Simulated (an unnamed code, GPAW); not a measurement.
# Accuracy in the optics of Ni2TeSe (model structure)

Aim: to see which settings the spectrum of Ni2TeSe (model structure) depends on. The structure is a model built here, which may or may not match a known phase. It was built so: 1 of the 2 Te atoms of the cell replaced by Se in the P6_3/mmc structure of NiTe. The cell is first relaxed with the unnamed code.

Program: GPAW 26.7.0. Level of theory: DFT, revPBE, plane-wave PAW (GPAW data sets), scalar-relativistic, RPA, optical limit. Results are calculated unless marked as measured.

## Step 1: Set-up

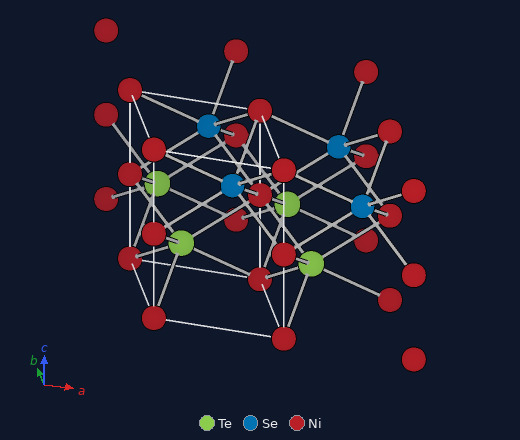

The cell as given, from a free direction (tellurium green, selenium blue, nickel red). 2×2×1 cells are drawn. Bonds to atoms that aren't drawn are left out. Some periodic images of atoms are drawn too.

## Step 2: Relaxation

The structure was built or cut out here, so it is relaxed before any spectrum is computed.

This step: DFT, revPBE, plane-wave PAW, default files, scalar-relativistic, relaxation (unnamed code).

input.yaml reads:

```yaml
crystal:
  lattice:
    - [3.83466527, 0.0, 0.0]
    - [-1.91733263, 3.32091754, 0.0]
    - [0.0, 0.0, 5.18847557]
  atoms:
    - { symbol: Te, position: [0.33333333, 0.66666667, 0.25] }
    - { symbol: Se, position: [0.66666667, 0.33333333, 0.75] }
    - { symbol: Ni, position: [0.0, 0.0, 0.5], spin: 1.0 }
    - { symbol: Ni, position: [0.0, 0.0, 0.0], spin: 1.0 }
magnetization:
  spin_polarized: true
kpoints:
  mp_grid: { grid: [7, 7, 5] }
scf:
  occupations: { method: fermi_dirac, width: 0.05 }
hamiltonian:
  xc: revpbe
output:
  forces: true
  stress: true
relax:
  f_tol: 0.02
  max_steps: 50
  cell: {}
```

On the command line:

```sh
$ dft run input.yaml --threads 1 --pin off --max-ram 4096MiB --backend cpu --events-out ev --progress --plain --runs-dir out
```

Numbers of over 12 decimals in the logs are rounded to 6 here.

Log:

```text
Engine: dft, aarch64-unknown-linux-gnu
Pseudopotentials: kind: paw
Pseudopotential: Te, paw, valence charge 16, recommended cutoff 420 eV (normal), Te.paw
Pseudopotential: Se, paw, valence charge 16, recommended cutoff 420 eV (normal), Se.paw
Pseudopotential: Ni, paw, valence charge 18, recommended cutoff 420 eV (normal), Ni.paw
[...]
cell:  # Å, volume = 69.8059 Å³
    - [3.902662, -2.937939337518737e-9, 0.0]
    - [-1.951331, 3.379804, 0.0]
    - [0.0, 0.0, 5.292245]
  atoms:
    - { symbol: Te, position: [0.333333, 0.666667, 0.25] }
    - { symbol: Se, position: [0.666667, 0.333333, 0.750000] }
    - { symbol: Ni, position: [0, 0, 0.507188] }
    - { symbol: Ni, position: [0, 0, -0.00718847] }
[key lines of the parts left out:]
SCF converged after 14 iterations
Magnetization: -0.0000 μB (34.0000 up, 34.0000 down)
Free energy (F): -24146.884919 eV
Fermi energy:    13.934707 eV
P = ⅓ Tr σ = -0.0190 GPa (-0.190 kbar)
```

It took 92 s on 1 thread of Arm Neoverse V2, shared host; peak memory 0.41 GiB.

Step by step:

| step | energy less that of the first step (eV) | largest force component (eV/Å) | pressure (GPa) | volume (Å³) |
| --- | --- | --- | --- | --- |
| 1 | 0.0000 | 0.4333 | 6.48 | 66.07 |
| 2 | -0.0811 | 0.1553 | 0.08 | 69.76 |
| 3 | -0.0836 | 0.0890 | -0.07 | 69.86 |
| 4 | -0.0848 | 0.0026 | 0.02 | 69.79 |
| 5 | -0.0848 | 0.0013 | 0.00 | 69.81 |
| 6* | -0.0856 | 0.0015 | -0.02 | 69.81 |

Relaxation steps marked * repeat the geometry before them on a plane-wave basis chosen anew for their cell, so energy and pressure can jump there.

Forces are held to the 12 operations that the run works with; a distortion that breaks them can't arise in this run.

| conventional cell, symmetrised | before | after | change |
| --- | --- | --- | --- |
| a (Å) | 3.835 | 3.903 | +1.8 % |
| b (Å) | 3.835 | 3.903 | +1.8 % |
| c (Å) | 5.188 | 5.292 | +2.0 % |
| volume (Å³/atom) | 16.52 | 17.45 | +5.6 % |

The atoms that moved most (Å, as changes of fractional coordinates times the final cell):

| atom | dx | dy | dz | length |
| --- | --- | --- | --- | --- |
| Ni3 | 0.000 | 0.000 | 0.038 | 0.038 |
| Ni4 | 0.000 | 0.000 | -0.038 | 0.038 |

The relaxed structure:

```
Te Se Ni
1.0
     3.90266    0.00000    0.00000
    -1.95133    3.37980    0.00000
     0.00000    0.00000    5.29225
Te Se Ni
1 1 2
Direct
  0.33333 0.66667 0.25000
  0.66667 0.33333 0.75000
  0.00000 0.00000 0.50719
  0.00000 0.00000 0.99281
```

The relaxation ends with a largest force component of 0.0015 eV/Å and a pressure of -0.02 GPa. The starting moments have collapsed: the run ends non-magnetic.

## Step 3: Ground state

First the ground state: is it a metal or has it a gap?

This step: DFT, revPBE, plane-wave PAW (GPAW data sets), scalar-relativistic, ground state (GPAW 26.7.0).

gs.py reads:

```python
from ase import Atoms
from ase.dft.bandgap import bandgap
from gpaw import GPAW, PW, FermiDirac

atoms = Atoms(['Te', 'Se', 'Ni', 'Ni'],
              cell=[[3.90266177, 0.00000000, 0.00000000],
                    [-1.95133088, 3.37980424, 0.00000000],
                    [0.00000000, 0.00000000, 5.29224520]],
              scaled_positions=[[0.33333333, 0.66666667, 0.25000000],
                                [0.66666667, 0.33333333, 0.75000000],
                                [1.00000000, 0.00000000, 0.50718847],
                                [1.00000000, 0.00000000, 0.99281153]],
              pbc=[True, True, True])
atoms.set_initial_magnetic_moments([0.0, 0.0, 1.0, 1.0])
atoms.calc = GPAW(mode=PW(400), xc='revPBE', kpts={'size': (7, 7, 4), 'gamma': True},
                  occupations=FermiDirac(0.05), maxiter=150, txt='gs.txt')
print('energy (eV)', atoms.get_potential_energy())
print('Fermi level (eV)', atoms.calc.get_fermi_level())
print('valence electrons', atoms.calc.get_number_of_electrons())
print('gap (eV)', bandgap(atoms.calc, output=None)[0])
print('direct gap (eV)', bandgap(atoms.calc, direct=True, output=None)[0])
print('moments', atoms.get_magnetic_moments().round(3).tolist())
atoms.calc.write('gs.gpw')
```

On the command line:

```sh
$ OMP_NUM_THREADS=1 python gs.py
```

Log:

```text
__  _  _
 | _ |_)|_||  |
 |__||  | ||/\| - 26.7.0

Versions:
  Python: 3.12.14
  ASE:    3.29.0
  Numpy:  2.5.5
  Scipy:  1.18.1
  Libxc:  7.0.0

Input parameters:
  mode=PW(ecut=400.0),
  kpts=MonkhorstPack(size=(7, 7, 4), gamma=True),
  maxiter=150,
  occupations=Occupations(name='fermi-dirac', width=0.05, fixmagmom=False),
  xc=XC(name='revPBE')

Diagonalizing LCAO Hamiltonian
Converting LCAO to pw mode

[...]
|         28 |        16.761 |     0.000 |        16.762 |     0.000 |
|        ... |               |           |               |           |
|         31 |        18.383 |     0.000 |        18.383 |     0.000 |

No gap
No difference between direct/indirect transitions

--- standard output ---
energy (eV) -20.374832
Fermi level (eV) 8.451838
valence electrons 44.0
gap (eV) 0.0
direct gap (eV) 0.0
moments [0.0, -0.0, 0.0, -0.0]
[key lines of the parts left out:]
Converged in 15 steps
Free energy:     -20.388261
dipole moment: (-8.786106, -12.966111, 9.540827)  # |e|*Ang
```

Read-outs, printed or worked out from the files:

* energy: -20.37 eV
* Fermi energy: 8.452 eV
* electrons: 44

There are states at the Fermi level within the smearing, so the occupations stay smeared and the carriers get a Drude term.

## Step 4: Bands for the response

The response needs many more empty bands than the density does.

This step: DFT, revPBE, plane-wave PAW (GPAW data sets), scalar-relativistic, bands at fixed density (GPAW 26.7.0).

nscf.py reads:

```python
from ase.dft.bandgap import bandgap
from gpaw import GPAW, FermiDirac

calc = GPAW('gs.gpw').fixed_density(kpts={'size': (12, 12, 6), 'gamma': True}, nbands=62, convergence={'bands': 56},
                                    occupations=FermiDirac(0.05), txt='nscf.txt')
print('gap (eV)', bandgap(calc, output=None)[0])
print('direct gap (eV)', bandgap(calc, direct=True, output=None)[0])
print('top band over the Fermi level (eV)', min(calc.get_eigenvalues(kpt=k)[55] for k in range(len(calc.get_ibz_k_points()))) - calc.get_fermi_level())
calc.write('full.gpw', mode='all')
```

On the command line:

```sh
$ OMP_NUM_THREADS=1 python nscf.py
```

Log:

```text
Diagonalizing LCAO Hamiltonian
Converting LCAO to pw mode
convergence criteria:
- Maximum integral of absolute [eigenst]ate change: 4e-08 eV^2 / valence electron
maximum number of iterations: 150

SCF iterations
|iter     |      energy | eigst |  dens |  magmom |
|iter:   1||             | +3.13 |       |  +0.0002|
|iter:   2||             | +2.21 |       |  +0.0002|
|iter:   3||             | +1.25 |       |  +0.0002|
[...]
|iter:  13||             | -6.53 |       |  +0.0002|
|iter:  14||             | -7.12 |       |  +0.0002|
|iter:  15||             | -7.59c|       |  +0.0002|
SCF steps: 15
  __  _  _
 | _ |_)|_||  |
 |__||  | ||/\| - 26.7.0

Versions:
  Python: 3.12.14
  ASE:    3.29.0
  Numpy:  2.5.5
  Scipy:  1.18.1
  Libxc:  7.0.0

Input parameters:
  mode=PW(ecut=400.0),
  convergence={'bands': 56},
  gpts=array([20, 20, 25]),
  kpts=MonkhorstPack(size=(12, 12, 6), gamma=True),
  maxiter=150,
  nbands=62,
  occupations=Occupations(name='fermi-dirac', width=0.05, fixmagmom=False),
  parallel={},
  xc=XC(name='revPBE')

--- standard output ---
gap (eV) 0.0
direct gap (eV) 0.0
top band over the Fermi level (eV) 26.187644
```

## Step 5: Dielectric function, RPA

Local fields let the induced charge screen the field inside the cell, which as a rule lowers ε, most along directions where the density is uneven.

This step: DFT, revPBE, plane-wave PAW (GPAW data sets), scalar-relativistic, RPA, optical limit (GPAW 26.7.0).

df.py reads:

```python
from gpaw.response.df import DielectricFunction

df = DielectricFunction('full.gpw', frequencies={'type': 'nonlinear', 'domega0': 0.03, 'omega2': 8},
                        ecut=50,
                        eta=0.05,
                        nbands=56,
                        rate=0.1,
                        txt='df.txt')
for direction in ['x', 'z']:
    df.get_dielectric_function(xc='RPA', direction=direction, filename=f'df_{direction}.csv')
```

On the command line:

```sh
$ OMP_NUM_THREADS=1 python df.py
```

Log:

```text
Using integrator: PointIntegrator
NonLinearFrequencyDescriptor(from 0.000 to 94.979 eV, 536 points)
Nonperiodic BCs:  [False False False]
Using integrator: PointIntegrator
NonLinearFrequencyDescriptor(from 0.000 to 94.979 eV, 536 points)
Nonperiodic BCs:  [False False False]
Using integrator: PointIntegrator

Calculating chi0 body with:
    Ground state adapter containing:
    Number of spins: 2
    Number of kpoints: 864
    Number of irreducible kpoints: 242
    Number of completely occupied states: 18
    Number of partially occupied states: 24

[...]
Integral kind: spectral function wings

Calculating drude chi0 with:
    Number of frequency points:536
    Plasma frequency decay rate: 0.1 eV

    Ground state adapter containing:
    Number of spins: 2
    Number of kpoints: 864
    Number of irreducible kpoints: 242
    Number of completely occupied states: 18
    Number of partially occupied states: 24

Symmetries of q_c:
    Direct symmetries (Uq -> q): 2
    Indirect symmetries (TUq -> q): 2
In total 4 allowed symmetries.

242 groups of equivalent kpoints. 71.990741% reduction.

Integral kind: intraband
Plasma frequency:
[[4.67+0.j   0.  -0.04j 0.  +0.02j]
 [0.  -0.04j 4.67+0.j   0.02-0.j  ]
 [0.  +0.02j 0.02-0.j   5.53+0.j  ]]
```

The Im ε has structure finer than the step of the table below, so its rows give means over 0.5 eV, whole bins alone (the curve runs from 0.305 to 15.0 eV). Peaks (eV: height): E ∥ x 0.94: 50.0; E ∥ z 3.68: 14.4.

Sum at mesh points, not converged in k. Im ε against photon energy; means over each step:

| photon energy (eV) | E ∥ x | E ∥ z |
| --- | --- | --- |
| 1.0 | 37.6 | 37.3 |
| 1.5 | 24.2 | 17.7 |
| 2.0 | 14.3 | 8.07 |
| 2.5 | 9.69 | 6.15 |
| 3.0 | 8.51 | 7.56 |
| 3.5 | 8.37 | 12.2 |
| 4.0 | 9.04 | 9.38 |
| 4.5 | 8.46 | 6.59 |
| 5.0 | 7.01 | 4.94 |
| 5.5 | 4.72 | 3.17 |
| 6.0 | 3.73 | 4.95 |
| 6.5 | 4.22 | 5.06 |
| 7.0 | 5.40 | 6.26 |
| 7.5 | 6.22 | 4.47 |
| 8.0 | 6.44 | 3.24 |
| 8.5 | 4.57 | 2.91 |
| 9.0 | 3.18 | 3.71 |
| 9.5 | 2.93 | 2.31 |
| 10.0 | 2.82 | 3.02 |
| 10.5 | 2.15 | 2.74 |
| 11.0 | 2.17 | 2.72 |
| 11.5 | 1.74 | 1.98 |
| 12.0 | 1.47 | 1.61 |
| 12.5 | 1.40 | 1.64 |
| 13.0 | 1.15 | 1.47 |
| 13.5 | 1.07 | 1.28 |
| 14.0 | 1.10 | 1.19 |
| 14.5 | 1.06 | 1.10 |

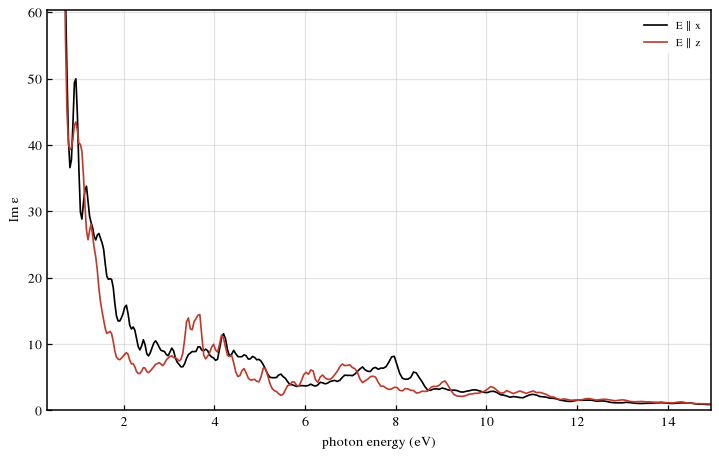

Im ε, plotted against photon energy.

## Step 6: Carrier damping, 0.01 eV

The carriers' scattering rate is a typed number in the Drude term.

df.py, as its differences from that of step 5:

```diff
@@ -6,5 +6,5 @@
                         nbands=56,
-                        rate=0.1,
+                        rate=0.01,
                         txt='df.txt')
-for direction in ['x', 'z']:
+for direction in ['x']:
     df.get_dielectric_function(xc='RPA', direction=direction, filename=f'df_{direction}.csv')
```

On the command line:

```sh
$ OMP_NUM_THREADS=1 python df.py
```

Log:

```text
Using integrator: PointIntegrator
NonLinearFrequencyDescriptor(from 0.000 to 94.979 eV, 536 points)
Nonperiodic BCs:  [False False False]
Using integrator: PointIntegrator
NonLinearFrequencyDescriptor(from 0.000 to 94.979 eV, 536 points)
Nonperiodic BCs:  [False False False]
Using integrator: PointIntegrator

Calculating chi0 body with:
    Ground state adapter containing:
    Number of spins: 2
    Number of kpoints: 864
    Number of irreducible kpoints: 242
    Number of completely occupied states: 18
    Number of partially occupied states: 24

[...]
Integral kind: spectral function wings

Calculating drude chi0 with:
    Number of frequency points:536
    Plasma frequency decay rate: 0.01 eV

    Ground state adapter containing:
    Number of spins: 2
    Number of kpoints: 864
    Number of irreducible kpoints: 242
    Number of completely occupied states: 18
    Number of partially occupied states: 24

Symmetries of q_c:
    Direct symmetries (Uq -> q): 2
    Indirect symmetries (TUq -> q): 2
In total 4 allowed symmetries.

242 groups of equivalent kpoints. 71.990741% reduction.

Integral kind: intraband
Plasma frequency:
[[4.67+0.j   0.  -0.04j 0.  +0.02j]
 [0.  -0.04j 4.67+0.j   0.02-0.j  ]
 [0.  +0.02j 0.02-0.j   5.53+0.j  ]]
```

The Im ε has structure finer than the step of the table below, so its rows give means over 1 eV, whole bins alone (the curve runs from 0.305 to 15.0 eV). Peaks (eV: height): base run 0.9: 50.0; carrier damping, 0.01 eV 0.9: 45.4.

The runs together. The Im ε by photon energy; means over each step:

| photon energy (eV) | base run | carrier damping, 0.01 eV |
| --- | --- | --- |
| 1 | 45.4 | 38.8 |
| 2 | 15.1 | 14.5 |
| 3 | 8.50 | 8.35 |
| 4 | 9.00 | 8.94 |
| 5 | 6.82 | 6.78 |
| 6 | 3.96 | 3.94 |
| 7 | 5.32 | 5.31 |
| 8 | 6.12 | 6.12 |
| 9 | 3.28 | 3.28 |
| 10 | 2.72 | 2.72 |
| 11 | 2.06 | 2.06 |
| 12 | 1.49 | 1.49 |
| 13 | 1.17 | 1.17 |
| 14 | 1.10 | 1.10 |

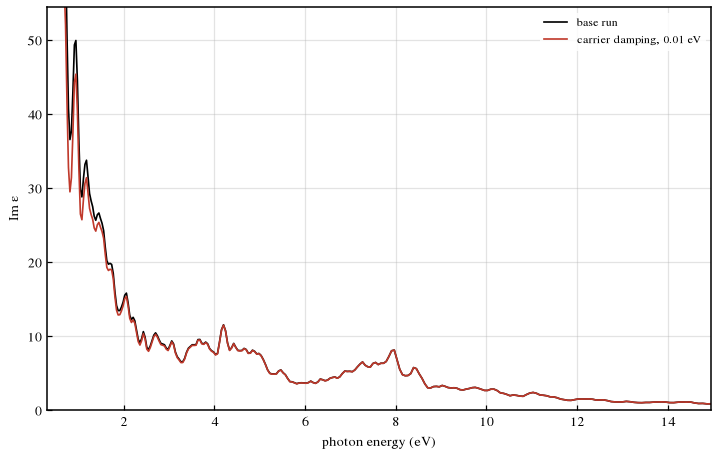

Im ε against photon energy.

## Step 7: One more variant

In this try the input is made faulty on purpose, to show what that does.

df.py, as its differences from that of step 6:

```diff
@@ -6,5 +6,5 @@
                         nbands=56,
-                        rate=0.01,
+                        rate=0.1,
                         txt='df.txt')
-for direction in ['x']:
+for direction in ['w']:
     df.get_dielectric_function(xc='RPA', direction=direction, filename=f'df_{direction}.csv')
```

On the command line:

```sh
$ OMP_NUM_THREADS=1 python df.py
```

Log:

```text
Using integrator: PointIntegrator
NonLinearFrequencyDescriptor(from 0.000 to 94.979 eV, 536 points)
Nonperiodic BCs:  [False False False]
Using integrator: PointIntegrator
NonLinearFrequencyDescriptor(from 0.000 to 94.979 eV, 536 points)
Nonperiodic BCs:  [False False False]
Using integrator: PointIntegrator

Calculating chi0 body with:
    Ground state adapter containing:
    Number of spins: 2
    Number of kpoints: 864
    Number of irreducible kpoints: 242
    Number of completely occupied states: 18
    Number of partially occupied states: 24

    Linear response parametrization:
    q_c: [0.0, 0.0, 0.0]
    Number of frequency points: 536
    Planewave cutoff: 50.0
    Number of bands: 56
    Number of planewaves: 55
    Broadening (eta): 0.05

Integrating chi0 body.

Symmetries of q_c:
    Direct symmetries (Uq -> q): 2
    Indirect symmetries (TUq -> q): 2
In total 4 allowed symmetries.

242 groups of equivalent kpoints. 71.990741% reduction.

Integral kind: spectral function

Calculating chi0 optical extensions with:
    Ground state adapter containing:
    Number of spins: 2
    Number of kpoints: 864
    Number of irreducible kpoints: 242
    Number of completely occupied states: 18
    Number of partially occupied states: 24

    Linear response parametrization:
    Number of frequency points: 536
    Planewave cutoff: 50.0
    Number of bands: 56
    Number of planewaves: 55
    Broadening (eta): 0.05
Integrating chi0 head and wings.

Symmetries of q_c:
    Direct symmetries (Uq -> q): 2
    Indirect symmetries (TUq -> q): 2
In total 4 allowed symmetries.

242 groups of equivalent kpoints. 71.990741% reduction.

Integral kind: spectral function wings

Calculating drude chi0 with:
    Number of frequency points:536
    Plasma frequency decay rate: 0.1 eV

    Ground state adapter containing:
    Number of spins: 2
    Number of kpoints: 864
    Number of irreducible kpoints: 242
    Number of completely occupied states: 18
    Number of partially occupied states: 24

Symmetries of q_c:
    Direct symmetries (Uq -> q): 2
    Indirect symmetries (TUq -> q): 2
In total 4 allowed symmetries.

242 groups of equivalent kpoints. 71.990741% reduction.

Integral kind: intraband
Plasma frequency:
[[4.67+0.j   0.  -0.04j 0.  +0.02j]
 [0.  -0.04j 4.67+0.j   0.02-0.j  ]
 [0.  +0.02j 0.02-0.j   5.53+0.j  ]]

--- standard output ---
[traceback left out]
KeyError: 'w'
```

The run ended with an error.

The fault put into the input: a direction that is no axis.

The cure is to go back to the base run's input.

## Step 8: Local-field cutoff, 100 eV

Local fields come from the short-wavelength part of the response; the cutoff sets how many plane waves describe it.

df.py reads:

```python
from gpaw.response.df import DielectricFunction

df = DielectricFunction('full.gpw', frequencies={'type': 'nonlinear', 'domega0': 0.03, 'omega2': 8},
                        ecut=100,
                        eta=0.05,
                        nbands=56,
                        rate=0.1,
                        txt='df.txt')
for direction in ['z']:
    df.get_dielectric_function(xc='RPA', direction=direction, filename=f'df_{direction}.csv')
```

On the command line:

```sh
$ OMP_NUM_THREADS=1 python df.py
```

Log:

```text
Using integrator: PointIntegrator
NonLinearFrequencyDescriptor(from 0.000 to 94.979 eV, 536 points)
Nonperiodic BCs:  [False False False]
Using integrator: PointIntegrator
NonLinearFrequencyDescriptor(from 0.000 to 94.979 eV, 536 points)
Nonperiodic BCs:  [False False False]
Using integrator: PointIntegrator

Calculating chi0 body with:
    Ground state adapter containing:
    Number of spins: 2
    Number of kpoints: 864
    Number of irreducible kpoints: 242
    Number of completely occupied states: 18
    Number of partially occupied states: 24

[...]
Integral kind: spectral function wings

Calculating drude chi0 with:
    Number of frequency points:536
    Plasma frequency decay rate: 0.1 eV

    Ground state adapter containing:
    Number of spins: 2
    Number of kpoints: 864
    Number of irreducible kpoints: 242
    Number of completely occupied states: 18
    Number of partially occupied states: 24

Symmetries of q_c:
    Direct symmetries (Uq -> q): 2
    Indirect symmetries (TUq -> q): 2
In total 4 allowed symmetries.

242 groups of equivalent kpoints. 71.990741% reduction.

Integral kind: intraband
Plasma frequency:
[[4.67+0.j   0.  -0.04j 0.  +0.02j]
 [0.  -0.04j 4.67+0.j   0.02-0.j  ]
 [0.  +0.02j 0.02-0.j   5.53+0.j  ]]
```

(Part 1 of 2 ends here.)

[Machine, clock and banner lines and Python warnings are left out of the logs.]

[Logs are printed without paths, hosts, clocks, repeated set-up lines and the standing remarks that a program may print on its own settings, such as how far it seeks lower states.]

[Hosts, paths, dates, database ids (printed as entryN), source tags and the programs' standing remarks are cut or masked in the printed files.]
